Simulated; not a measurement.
# How the atoms of MgO₂ vibrate

MgO₂ in the trigonal space group R3̄m, a = 3.168 Å and c = 10.372 Å. Drawn is one of the zone-centre modes. The arrows give direction and relative size of each atom's displacement. Modes computed with PBEsol by linear response (a plane-wave cutoff of 420 eV and 9 × 9 × 9 k-points), at the computed lattice constants.

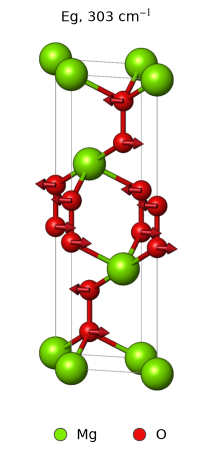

The Eg mode at 303 cm⁻¹ is twofold, so the motion can also point elsewhere; in it only O atoms move.

The run says nothing on whether this crystal structure is the stable one.

The run (DFPT phonons, PBEsol, MgO2, 3 atoms, k-mesh 9×9×9, cutoff 420 eV) took 46 s on 4 threads of Intel Xeon at 2.50GHz (Skylake/Cascade Lake), shared host.
